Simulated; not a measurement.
# Atoms in Cr₂CuO₄

Cr₂CuO₄, tetragonal, space group I4₁/amd (No. 141), a = 5.835 Å and c = 7.762 Å. The picture shows the structure after relaxing cell and atoms with LDA.

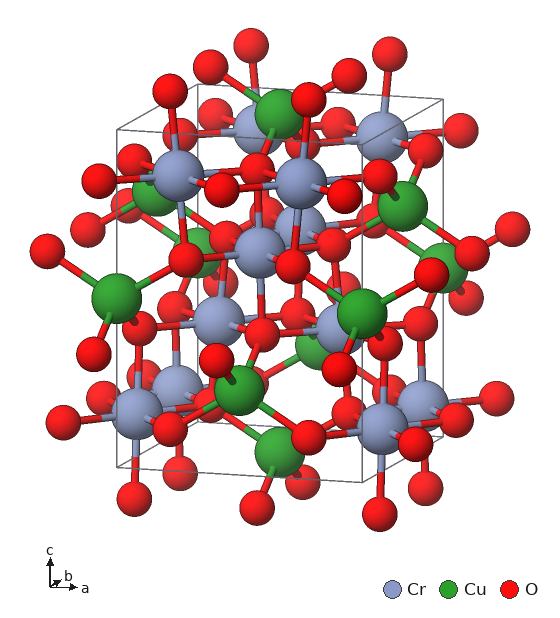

Thin lines mark the conventional cell. Atoms beyond the cell are drawn where they complete the neighbours of those inside.

Around each Cr lie six O, at the corners of a distorted octahedron, 1.93 Å away. Around each Cu lie four O, at the corners of a distorted tetrahedron, 1.92 Å away. The CrO₆ octahedra share edges with one another. No two CuO₄ tetrahedra have an atom in common. Each O is bound to three Cr and one Cu. The bonds link all atoms into one three-dimensional net.

With 4 formula units in a cell of 264.3 Å³ the density is 5.82 g/cm³.

Measured cost: 2.8 min on 4 threads of AMD EPYC 9R45 (Zen 5), shared host (cell relaxation, LDA, spin-polarised, Cr2CuO4, 14 atoms, k-mesh 6×6×6, cutoff 420 eV).
